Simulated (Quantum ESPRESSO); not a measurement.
# Bands of MgSe along high-symmetry lines

MgSe (space group Fm3̄m, No. 225); a = 5.451 Å. The plot shows bands taken from a PBE calculation with spin–orbit coupling by Quantum ESPRESSO (a plane-wave cutoff of 1061 eV). Dots are the computed points. Zero is the top of the valence band.

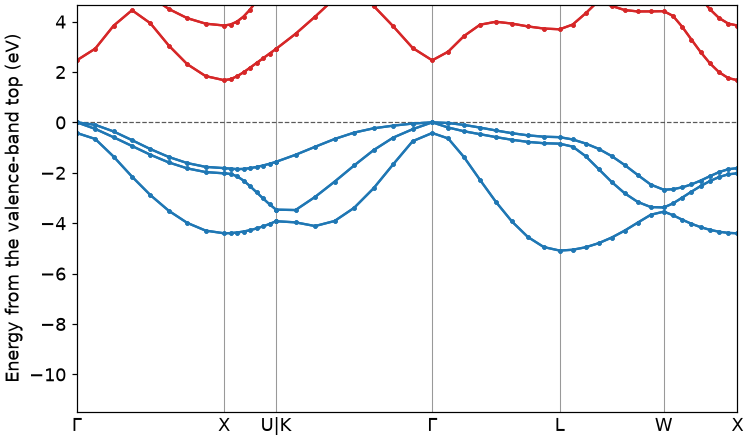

## Questions

1. Where on the path is the highest filled state?
2. Where does the lowest empty state lie?
3. Is the gap on this path direct, and how large is it?

## Answers

1. At Γ.
2. At X.
3. Indirect, 1.67 eV; the smallest vertical gap is 2.46 eV.

Gaps from PBE tend to fall short of measured ones, often by a third or more.

Wall times in the study that this comes from, which may hold more runs than are used here (Quantum ESPRESSO's pw.x, PBE, spin-orbit, MgSe, 2 atoms, cutoff 78 Ry), all on 4 MPI ranks of Arm Neoverse V2, shared host:

| run | k-mesh | wall time |
| --- | --- | --- |
| SCF | 6×6×6 | 18 s |
| bands at fixed density | – | 16 s |

Each time is that of one step. Some steps read the files of earlier runs, which need not all be listed here.

[This study's Quantum ESPRESSO runs used version 7.5.]
